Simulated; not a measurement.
**Molecular dynamics, with input and output: C$_{2}$H$_{8}$GeO (part 1 of 3)**

- system: C$_{2}$H$_{8}$GeO, SMILES C[CH](O)[GeH3]
- method: RKS r2SCAN-d3bj/def2-SVP

The geometry comes from this level: PBE0-D4/def2-TZVP.

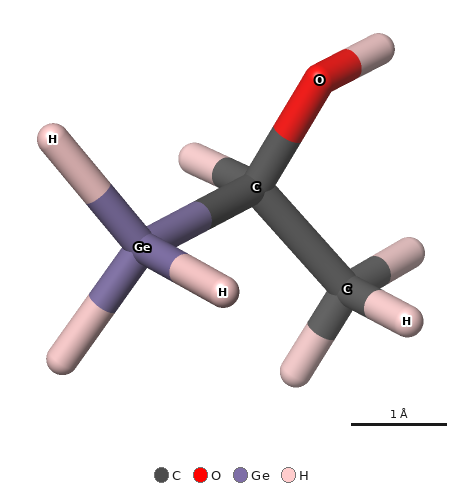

The structure as given in the input (stick view, seen at a tilt). Sticks mark near contacts.

**Key numbers**

| quantity | value |
| --- | --- |
| outcome | finished |
| mean temperature over the second half | 1119 K |
| trajectory | 50 steps, 25 fs |
| ensemble | nvt_langevin |
| temperature in the input | 1500 K |
| time step | 0.5 fs |
| potential energy (last step) | −60755.2398 eV |
| mean-field energy (last step) | −60755.1766 eV |
| dispersion energy (last step) | −0.0632 eV |
| SCF solution under orbital rotations (last step) | stable |
| largest force (length of the vector) (last step) | 4.531 eV/Å |
| dipole moment (last step) | 2.12 D |
| hardware | 4 threads of Intel Xeon, 15 GiB of memory available, shared host |
| wall time | 62 s (CPU time 3.8 min) |
| peak memory | 0.21 GiB |

The program warns: the dispersion correction has no parameters fitted for this combination and takes those fitted for r2SCAN with other terms. So short a trajectory is not equilibrated. The logged temperature at the start can lie below the typed one, since it is counted over all degrees of freedom.

**Input file**
```yaml
crystal:
  periodic: [false, false, false]
  atoms:
    - {symbol: C, position_ang: [-0.963535, 1.000713, 0.053625]}
    - {symbol: C, position_ang: [-0.180867, -0.221622, 0.488366]}
    - {symbol: O, position_ang: [0.691177, 0.060871, 1.571587]}
    - {symbol: Ge, position_ang: [0.968741, -0.931168, -0.954543]}
    - {symbol: H, position_ang: [-1.630277, 0.767825, -0.780784]}
    - {symbol: H, position_ang: [-1.585758, 1.375405, 0.875410]}
    - {symbol: H, position_ang: [-0.293324, 1.807179, -0.253815]}
    - {symbol: H, position_ang: [-0.882877, -1.022163, 0.763970]}
    - {symbol: H, position_ang: [0.172760, 0.441880, 2.287360]}
    - {symbol: H, position_ang: [1.942662, 0.166848, -1.413154]}
    - {symbol: H, position_ang: [0.083221, -1.347271, -2.145017]}
    - {symbol: H, position_ang: [1.755179, -2.153597, -0.458901]}
basis:
  gaussian: {orbitals: def2-SVP}
hamiltonian: {xc: {name: r2SCAN}, dispersion: d3bj}
md: {timestep: 0.5 fs, n_steps: 50, ensemble: nvt_langevin, temperature: 1500, initial_velocities: maxwell_boltzmann, friction: 0.01, seed: 877}
```

Launched with:
```bash
dft run in.yaml --threads 4 --pin off --events-out ev --progress --plain --max-ram 10444MiB
```

**Output**
```
Warning: the engine holds no damping parameters fitted to this dispersion correction and functional, so the run takes those fitted to r2scan beside the three-body term, which d3bj leaves out (hamiltonian.dispersion, under Limitations)
Functional definition: r2SCAN
  name "r2SCAN"
  cite "Furness, Kaplan, Ning, Perdew & Sun, J. Phys. Chem. Lett. 11, 8208 (2020) doi:10.1021/acs.jpclett.0c02405"
  cite "Furness, Kaplan, Ning, Perdew & Sun, J. Phys. Chem. Lett. 11, 9248 (2020) doi:10.1021/acs.jpclett.0c03077"
  parent r2scan
  parameter k0 = 0.174
  parameter k1 = 0.065
  parameter a1 = 4.9479
  exchange = r2scan_x(k0 = k0, k1 = k1, a1 = a1)
  correlation = r2scan_c
1274 factors; their error is unknown
mean field evaluation 1: about -60749.1576 eV, gradient 5.8e1 eV
mean field evaluation 2: about -60741.5636 eV, gradient 8.2e1 eV
mean field evaluation 4: about -60756.3527 eV, gradient 3.7e0 eV
mean field evaluation 8: about -60756.3908 eV, gradient 7.3e-2 eV
mean field evaluation 16: about -60756.3243 eV, gradient 6.6e-5 eV
mean field -60756.32429171 eV, -2232.7537356045 hartree, gradient 1.2e-5 eV, S^2 0.000000; 0 other end points of the search recorded, 0 dependent functions left out
the calculation of the forces begins
reference -60756.32430249 eV, -2232.7537360007 hartree; 30, 30 occupied and 84, 84 virtual orbitals, 1274 factors
md step     0: t =     0.00 fs  T =  1375.0 K  F+E_penalty+E_count = -60756.38768863 eV  E_kin = 2.132790 eV  (27 SCF iters)
these checks for a lower state are left out or cut short: starts, cluster_reference, orbital_swaps, neighbouring_geometries, increment
1274 factors; their error is unknown
mean field -60756.28149798 eV, -2232.7521629642 hartree, gradient 1.0e-5 eV, S^2 0.000000; 0 other end points of the search recorded, 0 dependent functions left out
the calculation of the forces begins
reference -60756.28150875 eV, -2232.7521633597 hartree; 30, 30 occupied and 84, 84 virtual orbitals, 1274 factors
md step     1: t =     0.50 fs  T =  1364.1 K  F+E_penalty+E_count = -60756.34483918 eV  E_kin = 2.115875 eV  (31 SCF iters)
[... from here on the SCF iterations and repeated set-up lines of each step are left out, up to the last step ...]
md step     2: t =     1.00 fs  T =  1305.0 K  F+E_penalty+E_count = -60756.22511143 eV  E_kin = 2.024202 eV  (31 SCF iters)
md step     3: t =     1.50 fs  T =  1167.5 K  F+E_penalty+E_count = -60756.07211602 eV  E_kin = 1.810938 eV  (31 SCF iters)
md step     4: t =     2.00 fs  T =  1048.8 K  F+E_penalty+E_count = -60755.91327681 eV  E_kin = 1.626828 eV  (31 SCF iters)
md step     5: t =     2.50 fs  T =   913.6 K  F+E_penalty+E_count = -60755.76146902 eV  E_kin = 1.417139 eV  (31 SCF iters)
md step     6: t =     3.00 fs  T =   814.0 K  F+E_penalty+E_count = -60755.63072695 eV  E_kin = 1.262661 eV  (31 SCF iters)
md step     7: t =     3.50 fs  T =   741.8 K  F+E_penalty+E_count = -60755.52832842 eV  E_kin = 1.150621 eV  (31 SCF iters)
md step     8: t =     4.00 fs  T =   739.4 K  F+E_penalty+E_count = -60755.45617125 eV  E_kin = 1.146851 eV  (31 SCF iters)
md step     9: t =     4.50 fs  T =   726.7 K  F+E_penalty+E_count = -60755.42003676 eV  E_kin = 1.127224 eV  (31 SCF iters)
md step    10: t =     5.00 fs  T =   748.8 K  F+E_penalty+E_count = -60755.42367300 eV  E_kin = 1.161504 eV  (31 SCF iters)
md step    11: t =     5.50 fs  T =   740.6 K  F+E_penalty+E_count = -60755.45271480 eV  E_kin = 1.148733 eV  (31 SCF iters)
md step    12: t =     6.00 fs  T =   797.4 K  F+E_penalty+E_count = -60755.49568057 eV  E_kin = 1.236858 eV  (31 SCF iters)
md step    13: t =     6.50 fs  T =   800.6 K  F+E_penalty+E_count = -60755.52963873 eV  E_kin = 1.241797 eV  (31 SCF iters)
md step    14: t =     7.00 fs  T =   831.7 K  F+E_penalty+E_count = -60755.53484114 eV  E_kin = 1.290021 eV  (30 SCF iters)
md step    15: t =     7.50 fs  T =   857.0 K  F+E_penalty+E_count = -60755.50180719 eV  E_kin = 1.329252 eV  (30 SCF iters)
md step    16: t =     8.00 fs  T =   833.3 K  F+E_penalty+E_count = -60755.42534783 eV  E_kin = 1.292582 eV  (30 SCF iters)
md step    17: t =     8.50 fs  T =   845.7 K  F+E_penalty+E_count = -60755.33546590 eV  E_kin = 1.311851 eV  (29 SCF iters)
md step    18: t =     9.00 fs  T =   774.7 K  F+E_penalty+E_count = -60755.26701406 eV  E_kin = 1.201609 eV  (31 SCF iters)
md step    19: t =     9.50 fs  T =   782.8 K  F+E_penalty+E_count = -60755.25195291 eV  E_kin = 1.214230 eV  (31 SCF iters)
md step    20: t =    10.00 fs  T =   840.4 K  F+E_penalty+E_count = -60755.30367227 eV  E_kin = 1.303576 eV  (31 SCF iters)
md step    21: t =    10.50 fs  T =   884.0 K  F+E_penalty+E_count = -60755.39921276 eV  E_kin = 1.371142 eV  (31 SCF iters)
md step    22: t =    11.00 fs  T =   972.4 K  F+E_penalty+E_count = -60755.50322224 eV  E_kin = 1.508365 eV  (31 SCF iters)
md step    23: t =    11.50 fs  T =  1084.7 K  F+E_penalty+E_count = -60755.58342501 eV  E_kin = 1.682508 eV  (31 SCF iters)
md step    24: t =    12.00 fs  T =  1061.0 K  F+E_penalty+E_count = -60755.61349976 eV  E_kin = 1.645803 eV  (31 SCF iters)
md step    25: t =    12.50 fs  T =  1037.6 K  F+E_penalty+E_count = -60755.59182829 eV  E_kin = 1.609449 eV  (31 SCF iters)
md step    26: t =    13.00 fs  T =  1043.2 K  F+E_penalty+E_count = -60755.53315549 eV  E_kin = 1.618060 eV  (31 SCF iters)
md step    27: t =    13.50 fs  T =  1042.1 K  F+E_penalty+E_count = -60755.44950549 eV  E_kin = 1.616435 eV  (31 SCF iters)
md step    28: t =    14.00 fs  T =   995.6 K  F+E_penalty+E_count = -60755.36726541 eV  E_kin = 1.544299 eV  (31 SCF iters)
md step    29: t =    14.50 fs  T =   953.9 K  F+E_penalty+E_count = -60755.30741751 eV  E_kin = 1.479622 eV  (31 SCF iters)
md step    30: t =    15.00 fs  T =   956.5 K  F+E_penalty+E_count = -60755.27733961 eV  E_kin = 1.483707 eV  (31 SCF iters)
md step    31: t =    15.50 fs  T =   986.7 K  F+E_penalty+E_count = -60755.28636710 eV  E_kin = 1.530485 eV  (31 SCF iters)
md step    32: t =    16.00 fs  T =   997.3 K  F+E_penalty+E_count = -60755.32609035 eV  E_kin = 1.546888 eV  (31 SCF iters)
md step    33: t =    16.50 fs  T =  1110.0 K  F+E_penalty+E_count = -60755.36680634 eV  E_kin = 1.721741 eV  (31 SCF iters)
md step    34: t =    17.00 fs  T =  1149.8 K  F+E_penalty+E_count = -60755.38035929 eV  E_kin = 1.783503 eV  (30 SCF iters)
md step    35: t =    17.50 fs  T =  1163.7 K  F+E_penalty+E_count = -60755.35222502 eV  E_kin = 1.805071 eV  (30 SCF iters)
md step    36: t =    18.00 fs  T =  1133.5 K  F+E_penalty+E_count = -60755.27879471 eV  E_kin = 1.758119 eV  (29 SCF iters)
md step    37: t =    18.50 fs  T =  1121.5 K  F+E_penalty+E_count = -60755.17781960 eV  E_kin = 1.739531 eV  (30 SCF iters)
md step    38: t =    19.00 fs  T =  1052.2 K  F+E_penalty+E_count = -60755.07422296 eV  E_kin = 1.632023 eV  (30 SCF iters)
md step    39: t =    19.50 fs  T =  1043.3 K  F+E_penalty+E_count = -60754.99876629 eV  E_kin = 1.618337 eV  (30 SCF iters)
md step    40: t =    20.00 fs  T =  1009.2 K  F+E_penalty+E_count = -60754.94604127 eV  E_kin = 1.565432 eV  (30 SCF iters)
md step    41: t =    20.50 fs  T =  1004.0 K  F+E_penalty+E_count = -60754.91033465 eV  E_kin = 1.557361 eV  (31 SCF iters)
md step    42: t =    21.00 fs  T =  1002.5 K  F+E_penalty+E_count = -60754.90843651 eV  E_kin = 1.555006 eV  (31 SCF iters)
md step    43: t =    21.50 fs  T =  1042.3 K  F+E_penalty+E_count = -60754.95283358 eV  E_kin = 1.616770 eV  (31 SCF iters)
md step    44: t =    22.00 fs  T =  1064.2 K  F+E_penalty+E_count = -60755.04414535 eV  E_kin = 1.650778 eV  (31 SCF iters)
md step    45: t =    22.50 fs  T =  1155.2 K  F+E_penalty+E_count = -60755.16554810 eV  E_kin = 1.791839 eV  (31 SCF iters)
md step    46: t =    23.00 fs  T =  1270.8 K  F+E_penalty+E_count = -60755.28881068 eV  E_kin = 1.971155 eV  (31 SCF iters)
md step    47: t =    23.50 fs  T =  1394.3 K  F+E_penalty+E_count = -60755.37402887 eV  E_kin = 2.162662 eV  (31 SCF iters)
md step    48: t =    24.00 fs  T =  1499.5 K  F+E_penalty+E_count = -60755.39381463 eV  E_kin = 2.325924 eV  (30 SCF iters)
md step    49: t =    24.50 fs  T =  1473.4 K  F+E_penalty+E_count = -60755.34242053 eV  E_kin = 2.285443 eV  (29 SCF iters)
these checks for a lower state are left out or cut short: starts, cluster_reference, orbital_swaps, neighbouring_geometries, increment
1274 factors; their error is unknown
mean field -60755.17658275 eV, -2232.7115580781 hartree, gradient 1.1e-5 eV, S^2 0.000000; 0 other end points of the search recorded, 0 dependent functions left out
the calculation of the forces begins
reference -60755.17659337 eV, -2232.7115584686 hartree; 30, 30 occupied and 84, 84 virtual orbitals, 1274 factors
1274 factors; their error is unknown
mean field evaluation 416: about -60755.2389 eV, gradient 6.3e-1 eV
mean field -60755.17658275 eV, -2232.7115580781 hartree, gradient 1.5e-5 eV, S^2 0.000000; 1 other end points of the search recorded, 0 dependent functions left out
the calculation of the forces begins
reference -60755.17659337 eV, -2232.7115584686 hartree; 30, 30 occupied and 84, 84 virtual orbitals, 1274 factors
md step    50: t =    25.00 fs  T =  1391.9 K  F+E_penalty+E_count = -60755.23977158 eV  E_kin = 2.158967 eV  (29 SCF iters)
```

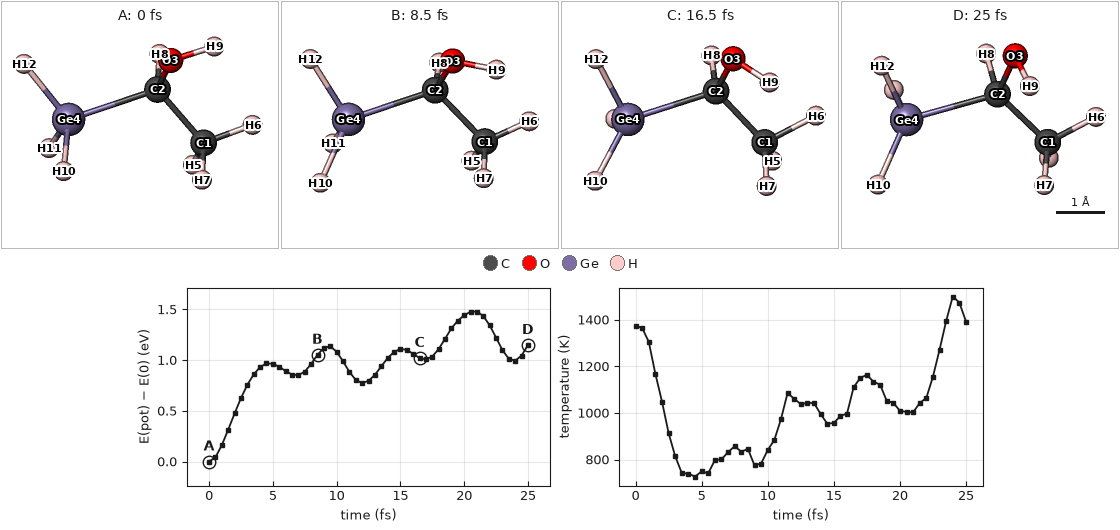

Frames of the molecular dynamics (ball-and-stick, seen at a tilt) above the curves, on which the letters mark them. The trajectory kept here has 51 frames over 25 fs. The temperature starts at 1375 K, ranges from 727 to 1500 K and averages 1119 K over the second half. The potential energy ends 1.148 eV above its first value. After an unweighted best fit of the last frame on the first, the root-mean-square displacement is 0.45 Å.

```
Total energy: -60755.23978221 eV, -2232.7138806154 hartree
Atom 0 at    -1.245746     0.844606    -0.003156 Å, force     1.500538     1.903618     3.827559 eV/Å
Atom 1 at    -0.192185    -0.167053     0.430495 Å, force    -1.817116    -3.566642    -0.342698 eV/Å
Atom 2 at     0.392807     0.096981     1.656179 Å, force     0.765722     2.086543     0.200794 eV/Å
Atom 3 at     1.037738    -0.926265    -0.929127 Å, force    -0.541322    -0.489751    -0.091232 eV/Å
Atom 4 at    -2.022723     0.539420    -0.636828 Å, force    -1.457159    -0.927771    -0.995916 eV/Å
Atom 5 at    -1.632594     1.270152     1.047056 Å, force     0.125954    -0.779765    -2.220197 eV/Å
Atom 6 at    -0.750373     1.703844    -0.488678 Å, force    -0.011452     0.073816    -0.027298 eV/Å
Atom 7 at    -0.658897    -1.294054     0.635750 Å, force     0.456699     2.733516    -0.459083 eV/Å
Atom 8 at     0.694112     1.038773     1.588422 Å, force    -0.093364    -0.938641     0.405875 eV/Å
Atom 9 at     1.746803    -0.157951    -2.100798 Å, force    -0.445391    -0.309987     0.243325 eV/Å
Atom 10 at     0.161438    -2.223442    -1.137738 Å, force     0.425989     0.469723    -0.962318 eV/Å
Atom 11 at     2.030343    -1.514243     0.007285 Å, force     1.090901    -0.254658     0.421189 eV/Å
Dipole moment:    -0.083983     0.395728    -0.174232 e Å
```

**Trajectory as extended XYZ (Å, eV, eV/Å), 51 frames, from step=0 to step=50**
```
12
Properties=species:S:1:pos:R:3:forces:R:3 step=0 time_fs=0.0 energy=-60756.38769 temperature=1375.0
C    -0.9635    1.0007    0.0536    0.0520  -0.1353  -0.0029
C    -0.1809   -0.2216    0.4884    0.2378   0.0988   0.0431
O     0.6912    0.0609    1.5716    0.3408  -0.0734  -0.1907
Ge    0.9687   -0.9312   -0.9545    0.0109  -0.0105   0.0103
H    -1.6303    0.7678   -0.7808   -0.2014  -0.0360  -0.2299
H    -1.5858    1.3754    0.8754   -0.1670   0.1064   0.2217
H    -0.2933    1.8072   -0.2538    0.1932   0.2351  -0.0777
H    -0.8829   -1.0222    0.7640   -0.2662  -0.2866   0.0381
H     0.1728    0.4419    2.2874   -0.1941   0.0869   0.1629
H     1.9427    0.1668   -1.4132   -0.0130  -0.0184   0.0181
H     0.0832   -1.3473   -2.1450    0.0155   0.0037   0.0081
H     1.7552   -2.1536   -0.4589   -0.0086   0.0293  -0.0010
12
Properties=species:S:1:pos:R:3:forces:R:3 step=1 time_fs=0.5 energy=-60756.34484 temperature=1364.1
C    -0.9659    0.9941    0.0514   -0.3079   0.0206   1.2182
C    -0.1818   -0.2238    0.4830   -0.1768  -0.3668   0.4408
O     0.6883    0.0632    1.5735    0.4529  -0.3832  -0.7039
Ge    0.9703   -0.9300   -0.9535    0.0363  -0.1765  -0.3330
H    -1.6214    0.7555   -0.7712   -0.6009  -0.0753  -0.5505
H    -1.5781    1.3827    0.9127    0.1882  -0.2509  -0.5303
H    -0.3105    1.7988   -0.2435    0.5305   0.5796  -0.2752
H    -0.9159   -1.0347    0.7620    0.3783   0.2640  -0.1600
H     0.1724    0.4697    2.2643   -0.4554   0.3060   0.5344
H     1.9525    0.1552   -1.4658   -0.1444  -0.1367   0.1708
H     0.0708   -1.3500   -2.1589    0.1833   0.0492   0.2737
H     1.7538   -2.1605   -0.4410   -0.0843   0.1700  -0.0849
12
Properties=species:S:1:pos:R:3:forces:R:3 step=2 time_fs=1.0 energy=-60756.22511 temperature=1305.0
C    -0.9688    0.9879    0.0497   -0.5139   0.1175   2.2049
C    -0.1834   -0.2265    0.4774   -0.4897  -0.6747   0.7927
O     0.6851    0.0654    1.5751    0.5049  -0.6536  -1.0931
Ge    0.9720   -0.9290   -0.9524    0.0634  -0.3355  -0.6846
H    -1.6144    0.7424   -0.7643   -0.9455  -0.0950  -0.8054
H    -1.5678    1.3904    0.9484    0.3994  -0.5404  -1.1407
H    -0.3244    1.7909   -0.2339    0.8089   0.8766  -0.4486
H    -0.9465   -1.0468    0.7603    0.8977   0.6694  -0.3138
H     0.1702    0.4972    2.2423   -0.6415   0.4908   0.7894
H     1.9612    0.1433   -1.5193   -0.2749  -0.2515   0.3364
H     0.0588   -1.3536   -2.1741    0.3422   0.0933   0.5291
H     1.7520   -2.1675   -0.4232   -0.1510   0.3030  -0.1664
12
Properties=species:S:1:pos:R:3:forces:R:3 step=3 time_fs=1.5 energy=-60756.07212 temperature=1167.5
C    -0.9721    0.9819    0.0488   -0.5636   0.3049   2.8025
C    -0.1853   -0.2293    0.4717   -0.7220  -0.8837   1.1270
O     0.6817    0.0676    1.5764    0.4052  -0.7911  -1.2467
Ge    0.9738   -0.9280   -0.9511    0.0665  -0.4631  -1.0476
H    -1.6091    0.7268   -0.7621   -1.1654  -0.0686  -0.9103
H    -1.5567    1.3992    0.9800    0.5061  -0.7736  -1.6144
H    -0.3330    1.7866   -0.2289    0.9075   0.9693  -0.5373
H    -0.9744   -1.0591    0.7577    1.3191   0.9798  -0.4322
H     0.1654    0.5255    2.2237   -0.6599   0.5429   0.8141
H     1.9682    0.1310   -1.5717   -0.3915  -0.3502   0.5041
H     0.0465   -1.3574   -2.1902    0.4911   0.1349   0.7712
H     1.7492   -2.1725   -0.4072   -0.1931   0.3986  -0.2303
12
Properties=species:S:1:pos:R:3:forces:R:3 step=4 time_fs=2.0 energy=-60755.91328 temperature=1048.8
C    -0.9758    0.9760    0.0490   -0.5527   0.5239   3.0401
C    -0.1871   -0.2319    0.4655   -0.8759  -1.0032   1.4512
O     0.6785    0.0700    1.5775    0.1632  -0.7775  -1.1941
Ge    0.9756   -0.9272   -0.9497    0.0850  -0.5472  -1.3957
H    -1.6039    0.7100   -0.7650   -1.2629  -0.0003  -0.8681
H    -1.5463    1.4070    1.0057    0.5338  -0.9553  -1.9524
H    -0.3399    1.7856   -0.2267    0.8956   0.9227  -0.5647
H    -0.9977   -1.0713    0.7538    1.6413   1.2094  -0.5175
H     0.1587    0.5552    2.2086   -0.5189   0.4419   0.6349
H     1.9748    0.1187   -1.6219   -0.5026  -0.4392   0.6718
H     0.0351   -1.3603   -2.2049    0.6131   0.1641   0.9743
H     1.7469   -2.1746   -0.3923   -0.2190   0.4607  -0.2798
12
Properties=species:S:1:pos:R:3:forces:R:3 step=5 time_fs=2.5 energy=-60755.76147 temperature=913.6
C    -0.9798    0.9703    0.0497   -0.4996   0.7375   3.0792
C    -0.1884   -0.2347    0.4597   -0.9731  -1.0325   1.7265
O     0.6760    0.0722    1.5788   -0.1837  -0.6299  -0.9974
Ge    0.9774   -0.9263   -0.9484    0.1230  -0.6047  -1.7010
H    -1.6000    0.6929   -0.7698   -1.2910   0.0871  -0.7527
H    -1.5362    1.4123    1.0273    0.5172  -1.0922  -2.1972
H    -0.3458    1.7857   -0.2263    0.8251   0.8110  -0.5597
H    -1.0168   -1.0808    0.7475    1.8764   1.3494  -0.5590
H     0.1516    0.5864    2.1961   -0.2598   0.2080   0.3215
H     1.9804    0.1060   -1.6703   -0.6010  -0.5119   0.8338
H     0.0260   -1.3636   -2.2156    0.6968   0.1804   1.1228
H     1.7449   -2.1743   -0.3786   -0.2302   0.4977  -0.3168
12
Properties=species:S:1:pos:R:3:forces:R:3 step=6 time_fs=3.0 energy=-60755.63073 temperature=814.0
C    -0.9836    0.9650    0.0512   -0.4007   0.9608   2.9315
C    -0.1897   -0.2378    0.4546   -1.0228  -0.9819   1.9361
O     0.6736    0.0742    1.5798   -0.5874  -0.3732  -0.7001
Ge    0.9792   -0.9256   -0.9471    0.1640  -0.6494  -1.9467
H    -1.5990    0.6760   -0.7751   -1.2377   0.2049  -0.5566
H    -1.5256    1.4145    1.0459    0.4718  -1.1824  -2.3696
H    -0.3479    1.7876   -0.2271    0.6661   0.6056  -0.5167
H    -1.0319   -1.0868    0.7383    2.0354   1.4111  -0.5567
H     0.1452    0.6186    2.1871    0.0747  -0.1378  -0.0761
H     1.9829    0.0940   -1.7164   -0.6787  -0.5694   0.9856
H     0.0188   -1.3687   -2.2204    0.7466   0.1860   1.2172
H     1.7429   -2.1734   -0.3655   -0.2314   0.5258  -0.3480
```
